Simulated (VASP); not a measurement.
# Praseodymium: magnetic orders

Is Praseodymium a ferromagnet or an antiferromagnet at this level? The start is a cell from a database of measured crystal structures.

Calculated with VASP 6.6.1; PBE, DFT+U (Pr f 4 eV), spin-polarised from a ferromagnetic start; plane waves and PAW (Pr), in the first sound run; inputs show where later runs differ.

### Step 1. The starting structure

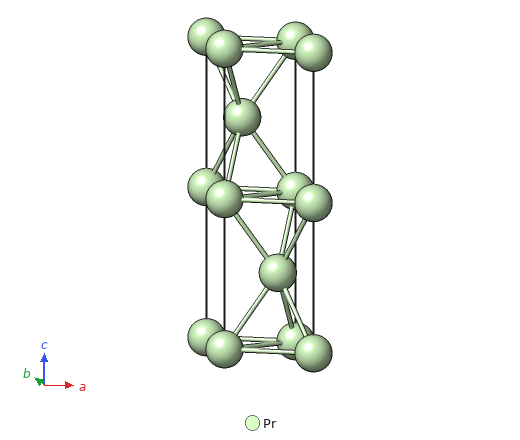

The cell as given, slightly off an axis (praseodymium light green). Some periodic images of atoms are drawn too.

Coordinates:

```xyz
4
Lattice="3.6725 0.0000 0.0000 -1.8362 3.1805 0.0000 0.0000 0.0000 11.8354" Properties=species:S:1:pos:R:3 pbc="T T T"
Pr    1.8363    1.0602    2.9588
Pr    0.0000    2.1203    8.8765
Pr    0.0000    0.0000    5.9177
Pr    0.0000    0.0000    0.0000
```

### Step 2. Relax in the ferromagnetic state

All later runs share one geometry, relaxed here from a start with parallel moments.

The input, INCAR:

```
SYSTEM = Pr
PREC = Accurate
ENCUT = 410
EDIFF = 1E-05
NELM = 120
ISMEAR = 0
SIGMA = 0.05
LREAL = .FALSE.
ALGO = Normal
GGA = PE
NBANDS = 39
ISPIN = 2
MAGMOM = 2 2 2 2
LDAU = .TRUE.
LDAUTYPE = 2
LDAUL = 3
LDAUU = 4
LDAUJ = 0
LDAUPRINT = 1
LASPH = .TRUE.
LMAXMIX = 6
AMIX = 0.2
BMIX = 1E-04
AMIX_MAG = 0.8
BMIX_MAG = 1E-04
LORBIT = 11
LWAVE = .FALSE.
LCHARG = .FALSE.
IBRION = 2
NSW = 30
ISIF = 3
EDIFFG = -0.02
POTIM = 0.4
```

The input, POSCAR:

```
Pr
1.0
    3.6725000000      0.0000000000      0.0000000000
   -1.8362500000      3.1804782954      0.0000000000
    0.0000000000      0.0000000000     11.8354000000
Pr
4
Direct
    0.6666666667      0.3333333333      0.2500000000
    0.3333333333      0.6666666667      0.7500000000
    0.0000000000      0.0000000000      0.5000000000
    0.0000000000      0.0000000000      0.0000000000
```

The input, KPOINTS:

```
Automatic mesh
0
Gamma
6 6 2
0 0 0
```

PAW data sets: Pr (PBE family, release 64).

Launch:

```
> mpirun -np 1 vasp_std
```

Log:

```text
[banner, memory and clock lines left out]
running    1 mpi-ranks, on    1 nodes
 distrk:  each k-point on    1 cores,    1 groups
 distr:  one band on    1 cores,    1 groups

 POSCAR found type information on POSCAR Pr
 POSCAR found :  1 types and       4 ions
 LDA part: xc-table for (Slater+PW92), standard interpolation
 POSCAR, INCAR and KPOINTS ok, starting setup
 FFT: planning ... GRIDC
 FFT: planning ... GRID_SOFT
 FFT: planning ... GRID
 WAVECAR not read
 entering main loop
       N       E                     dE             d eps       ncg     rms          rms(c)
DAV:   1     0.739445592277E+03    0.73945E+03   -0.14513E+04  2328   0.203E+03
DAV:   2     0.149819117198E+03   -0.58963E+03   -0.57432E+03  3112   0.547E+02
DAV:   3     0.130163354106E+02   -0.13680E+03   -0.12947E+03  3935   0.327E+02
DAV:   4    -0.195131142794E+02   -0.32529E+02   -0.29770E+02  4039   0.178E+02
DAV:   5    -0.257005692638E+02   -0.61875E+01   -0.59812E+01  4368   0.821E+01    0.805E+01
DAV:   6    -0.705756072871E+01    0.18643E+02   -0.16491E+02  3948   0.810E+01    0.496E+01
DAV:   7    -0.824669837647E+01   -0.11891E+01   -0.43062E+01  3979   0.819E+01    0.348E+01
DAV:   8    -0.342026966138E+02   -0.25956E+02   -0.21391E+02  4140   0.116E+02    0.814E+01
DAV:   9    -0.142447302977E+02    0.19958E+02   -0.26101E+01  4265   0.629E+01    0.487E+01
DAV:  10    -0.123420478198E+02    0.19027E+01   -0.10470E+01  4325   0.247E+01    0.422E+01
DAV:  11    -0.111603133285E+02    0.11817E+01   -0.33580E+00  4368   0.139E+01    0.357E+01
DAV:  12    -0.111714560626E+02   -0.11143E-01   -0.95816E+00  4208   0.149E+01    0.108E+01
DAV:  13    -0.134623513963E+02   -0.22909E+01   -0.65623E+00  4368   0.187E+01    0.141E+01
DAV:  14    -0.147124968015E+02   -0.12501E+01   -0.37245E+00  4360   0.122E+01    0.195E+01
DAV:  15    -0.156433686531E+02   -0.93087E+00   -0.22983E+00  4353   0.115E+01    0.211E+01
DAV:  16    -0.155896711961E+02    0.53697E-01   -0.15840E+00  4328   0.147E+01    0.171E+01
DAV:  17    -0.156773287403E+02   -0.87658E-01   -0.14795E+00  4288   0.119E+01    0.125E+01
DAV:  18    -0.157587966151E+02   -0.81468E-01   -0.15718E+00  4302   0.105E+01    0.113E+01
DAV:  19    -0.153341023241E+02    0.42469E+00   -0.53560E-01  4328   0.528E+00    0.110E+01
DAV:  20    -0.153176560066E+02    0.16446E-01   -0.12680E+00  4360   0.458E+00    0.110E+01
DAV:  21    -0.154223473389E+02   -0.10469E+00   -0.72596E-02  4072   0.296E+00    0.101E+01
DAV:  22    -0.154402141213E+02   -0.17867E-01   -0.45470E-01  3832   0.619E+00    0.859E+00
DAV:  23    -0.154344582286E+02    0.57559E-02   -0.54037E-01  4297   0.484E+00    0.393E+00
DAV:  24    -0.154653501619E+02   -0.30892E-01   -0.41880E-02  4249   0.191E+00    0.384E+00
DAV:  25    -0.154485361253E+02    0.16814E-01   -0.10560E-02  4368   0.744E-01    0.384E+00
DAV:  26    -0.154757975505E+02   -0.27261E-01   -0.16803E-02  4152   0.165E+00    0.437E+00
DAV:  27    -0.153103702534E+02    0.16543E+00   -0.85377E-02  4190   0.231E+00    0.395E+00
DAV:  28    -0.153375819085E+02   -0.27212E-01   -0.53453E-02  4328   0.203E+00    0.512E+00
DAV:  29    -0.153674869291E+02   -0.29905E-01   -0.95089E-02  4113   0.258E+00    0.661E+00
DAV:  30    -0.154198044082E+02   -0.52317E-01   -0.31612E-01  3936   0.468E+00    0.659E+00
[...]
DAV:  45    -0.154903732746E+02   -0.69174E-03   -0.70592E-04  3872   0.263E-01    0.790E-01
DAV:  46    -0.154905559762E+02   -0.18270E-03   -0.24599E-04  3544   0.172E-01    0.704E-01
DAV:  47    -0.154910242007E+02   -0.46822E-03   -0.35242E-04  4000   0.225E-01    0.589E-01
DAV:  48    -0.154912820231E+02   -0.25782E-03   -0.16690E-04  2744   0.146E-01    0.584E-01
DAV:  49    -0.154916093838E+02   -0.32736E-03   -0.39196E-04  3480   0.187E-01    0.480E-01
DAV:  50    -0.154919783910E+02   -0.36901E-03   -0.90595E-04  4168   0.297E-01    0.410E-01
DAV:  51    -0.154926051207E+02   -0.62673E-03   -0.24772E-03  4344   0.422E-01    0.444E-01
DAV:  52    -0.154925116652E+02    0.93456E-04   -0.62902E-04  3032   0.201E-01    0.398E-01
DAV:  53    -0.154924730609E+02    0.38604E-04   -0.81148E-04  3528   0.239E-01    0.203E-01
DAV:  54    -0.154926511553E+02   -0.17809E-03   -0.15038E-04  2856   0.126E-01    0.130E-01
DAV:  55    -0.154926758118E+02   -0.24656E-04   -0.90056E-05  2488   0.847E-02    0.125E-01
DAV:  56    -0.154926855497E+02   -0.97380E-05   -0.71322E-05  2568   0.883E-02
   1 F= -.15492686E+02 E0= -.15472485E+02  d E =-.154927E+02  mag=    10.5463
 curvature:   0.00 expect dE= 0.000E+00 dE for cont linesearch  0.000E+00
 trial: gam= 0.00000 g(F)=  0.338E-47 g(S)=  0.157E-01 ort = 0.000E+00 (trialstep = 0.100E+01)
 search vector abs. value=  0.157E-01
 bond charge predicted
       N       E                     dE             d eps       ncg     rms          rms(c)
DAV:   1    -0.167317730383E+02   -0.12391E+01   -0.52557E+00  3785   0.353E+01    0.226E+01
DAV:   2    -0.189514044698E+02   -0.22196E+01   -0.22711E+01  3708   0.539E+01    0.306E+01
DAV:   3    -0.160212460935E+02    0.29302E+01   -0.88050E+00  4152   0.366E+01    0.297E+01
DAV:   4    -0.159482268614E+02    0.73019E-01   -0.69714E+00  4078   0.205E+01    0.184E+01
DAV:   5    -0.155224314320E+02    0.42580E+00   -0.14950E+00  3941   0.138E+01    0.303E+00
DAV:   6    -0.157273960004E+02   -0.20496E+00   -0.35882E-01  4337   0.489E+00    0.577E+00
DAV:   7    -0.158031485536E+02   -0.75753E-01   -0.80490E-02  4312   0.328E+00    0.404E+00
DAV:   8    -0.154595462465E+02    0.34360E+00   -0.15574E-01  4032   0.416E+00    0.671E+00
DAV:   9    -0.154607670840E+02   -0.12208E-02   -0.15508E-01  4338   0.331E+00    0.677E+00
DAV:  10    -0.155798947759E+02   -0.11913E+00   -0.43135E-01  3895   0.517E+00    0.555E+00
DAV:  11    -0.155951758439E+02   -0.15281E-01   -0.25767E-02  4078   0.162E+00    0.502E+00
DAV:  12    -0.155545067847E+02    0.40669E-01   -0.15814E-02  4338   0.107E+00    0.527E+00
DAV:  13    -0.155551068037E+02   -0.60002E-03   -0.13174E-02  4320   0.927E-01    0.630E+00
DAV:  14    -0.154901647093E+02    0.64942E-01   -0.11677E-01  3912   0.272E+00    0.183E+00
DAV:  15    -0.155336887046E+02   -0.43524E-01   -0.78306E-02  4330   0.205E+00    0.386E+00
DAV:  16    -0.154816727331E+02    0.52016E-01   -0.17533E-01  4070   0.232E+00    0.141E+00
DAV:  17    -0.155053997247E+02   -0.23727E-01   -0.77923E-03  4112   0.968E-01    0.929E-01
DAV:  18    -0.155064947037E+02   -0.10950E-02   -0.64360E-03  4185   0.603E-01    0.835E-01
DAV:  19    -0.155063434677E+02    0.15124E-03   -0.10868E-02  4161   0.847E-01    0.120E+00
DAV:  20    -0.155057082739E+02    0.63519E-03   -0.57854E-03  4353   0.589E-01    0.875E-01
DAV:  21    -0.155067161203E+02   -0.10078E-02   -0.99412E-04  4160   0.315E-01    0.957E-01
DAV:  22    -0.155064255362E+02    0.29058E-03   -0.32545E-04  3866   0.214E-01    0.858E-01
DAV:  23    -0.155066546791E+02   -0.22914E-03   -0.13607E-03  3881   0.288E-01    0.358E-01
DAV:  24    -0.155060083148E+02    0.64636E-03   -0.56803E-04  3760   0.290E-01    0.534E-01
DAV:  25    -0.155061258844E+02   -0.11757E-03   -0.24410E-04  3225   0.135E-01    0.310E-01
DAV:  26    -0.155063168919E+02   -0.19101E-03   -0.92830E-05  2680   0.103E-01    0.181E-01
DAV:  27    -0.155063881787E+02   -0.71287E-04   -0.55794E-05  2442   0.102E-01    0.963E-02
DAV:  28    -0.155064047959E+02   -0.16617E-04   -0.29210E-05  1864   0.105E-01    0.761E-02
DAV:  29    -0.155063964113E+02    0.83846E-05   -0.28909E-05  2128   0.747E-02
   2 F= -.15506396E+02 E0= -.15486407E+02  d E =-.137109E-01  mag=    10.5979
[... from here on, the cycles between the ionic steps are left out ...]
   3 F= -.15509815E+02 E0= -.15489962E+02  d E =-.171298E-01  mag=    10.6191
   4 F= -.15510865E+02 E0= -.15490985E+02  d E =-.181796E-01  mag=    10.6307
   5 F= -.15510361E+02 E0= -.15490392E+02  d E =-.176757E-01  mag=    10.6212
   6 F= -.15510687E+02 E0= -.15490719E+02  d E =-.180016E-01  mag=    10.6305
   7 F= -.15511552E+02 E0= -.15491783E+02  d E =-.864795E-03  mag=    10.6340
   8 F= -.15511975E+02 E0= -.15492086E+02  d E =-.128791E-02  mag=    10.6352
 curvature:  -0.44 expect dE=-0.721E-03 dE for cont linesearch -0.496E-03
 ZBRENT: increasing intervall
 opt :   3.5407  next Energy=   -15.513640 (dE=-0.295E-02)
 bond charge predicted
       N       E                     dE             d eps       ncg     rms          rms(c)
DAV:   1    -0.155460816934E+02   -0.34111E-01   -0.25922E-01  3649   0.987E+00    0.453E+00
DAV:   2    -0.156246321689E+02   -0.78550E-01   -0.35019E-01  3840   0.810E+00    0.939E+00
DAV:   3    -0.158988278965E+02   -0.27420E+00   -0.17991E+00  4056   0.885E+00    0.247E+01
DAV:   4    -0.153109900863E+02    0.58784E+00   -0.10541E+00  4084   0.784E+00    0.240E+00
DAV:   5    -0.155750450512E+02   -0.26405E+00   -0.10415E-01  3994   0.260E+00    0.224E+00
DAV:   6    -0.155126705351E+02    0.62375E-01   -0.24556E-02  4270   0.112E+00    0.163E+00
DAV:   7    -0.154870429563E+02    0.25628E-01   -0.85625E-02  3944   0.202E+00    0.146E+00
DAV:   8    -0.155199762720E+02   -0.32933E-01   -0.13267E-02  4160   0.105E+00    0.915E-01
DAV:   9    -0.155134862161E+02    0.64901E-02   -0.10058E-02  4048   0.759E-01    0.643E-01
DAV:  10    -0.155104344694E+02    0.30517E-02   -0.13947E-02  4221   0.832E-01    0.476E-01
DAV:  11    -0.155130688749E+02   -0.26344E-02   -0.13417E-03  4208   0.387E-01    0.361E-01
DAV:  12    -0.155124499607E+02    0.61891E-03   -0.21992E-03  4219   0.425E-01    0.690E-01
DAV:  13    -0.155125008111E+02   -0.50850E-04   -0.22421E-03  4187   0.417E-01    0.444E-01
DAV:  14    -0.155124776665E+02    0.23145E-04   -0.86821E-04  3467   0.291E-01    0.138E-01
DAV:  15    -0.155124994968E+02   -0.21830E-04   -0.16387E-04  3377   0.174E-01    0.113E-01
DAV:  16    -0.155125123713E+02   -0.12874E-04   -0.51701E-05  2513   0.994E-02    0.147E-01
DAV:  17    -0.155125115241E+02    0.84713E-06   -0.69044E-05  2377   0.106E-01
   9 F= -.15512512E+02 E0= -.15492773E+02  d E =-.182439E-02  mag=    10.6451
 curvature:  -1.49 expect dE=-0.503E-04 dE for cont linesearch -0.480E-05
 trial: gam= 0.00882 g(F)=  0.520E-46 g(S)=  0.337E-04 ort = 0.395E-04 (trialstep = 0.160E+01)
 search vector abs. value=  0.344E-04
 reached required accuracy - stopping structural energy minimisation
```

Elapsed: 15 min, on 1 MPI rank of Intel Xeon 6975P-C (Granite Rapids), shared host; peak memory 0.29 GiB.

The logs omit lines about the potential files and the build; timing stands in the text.

(Continued in part 2 of 6.)

[Lines on the potential files, build, host, timing and source positions are cut from VASP's logs without a mark.]

[Logs are printed without paths, hosts, clocks, repeated set-up lines and the standing remarks that a program may print on its own settings, such as how far it seeks lower states.]

[Hosts, paths, dates, database ids (printed as entryN), source tags and the programs' standing remarks are cut or masked in the printed files.]

[Runs that stopped without an error message from VASP are left out.]

[In band tables of VASP the shares of atoms and orbitals are scaled to a sum of 1 inside the atoms' spheres.]
